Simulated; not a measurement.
# ZnBr₂: electron bands

A single layer of ZnBr₂ with a square cell, 3.0 Å from its lowest to its highest nuclei; a = 3.912 Å in the plane. These bands were taken from a PBE calculation by the program (a plane-wave cutoff of 420 eV and 6 × 6 × 1 k-points). Zero is the top of the valence band.

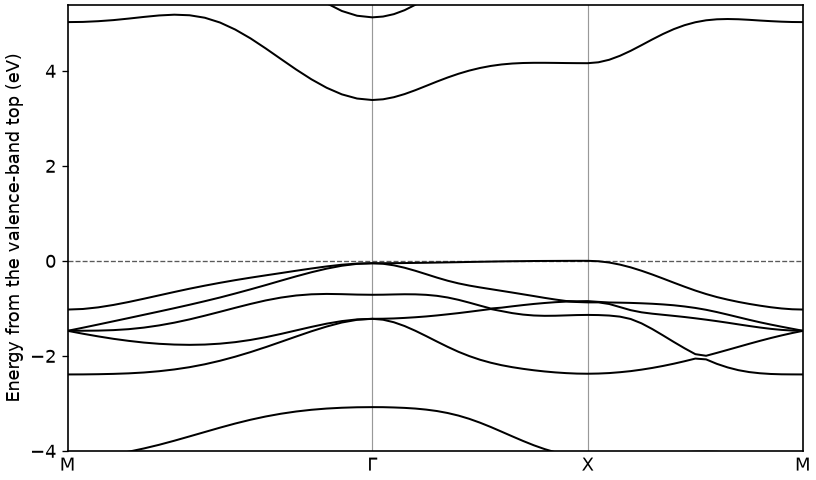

On the lines shown, the highest filled state is at X, the lowest empty one at Γ. The gap between them is 3.38 eV and indirect; the smallest vertical gap is 3.44 eV, at Γ. The top valence bands (5 of them) reach down to −2.4 eV. Gaps from PBE tend to fall short of measured ones, often by a third or more. The run leaves out spin–orbit coupling, which splits some of these bands by up to a few tenths of an eV.

| point | highest filled (eV) | lowest empty (eV) | difference (eV) |
| --- | --- | --- | --- |
| M | −1.03 | 5.03 | 6.05 |
| Γ | −0.05 | 3.38 | 3.44 |
| X | 0.00 | 4.16 | 4.16 |

Measured cost: 1.5 s on 4 threads of AMD EPYC 9R45 (Zen 5), shared host (SCF and bands, PBE, ZnBr2, 3 atoms, k-mesh 6×6×1, cutoff 420 eV).
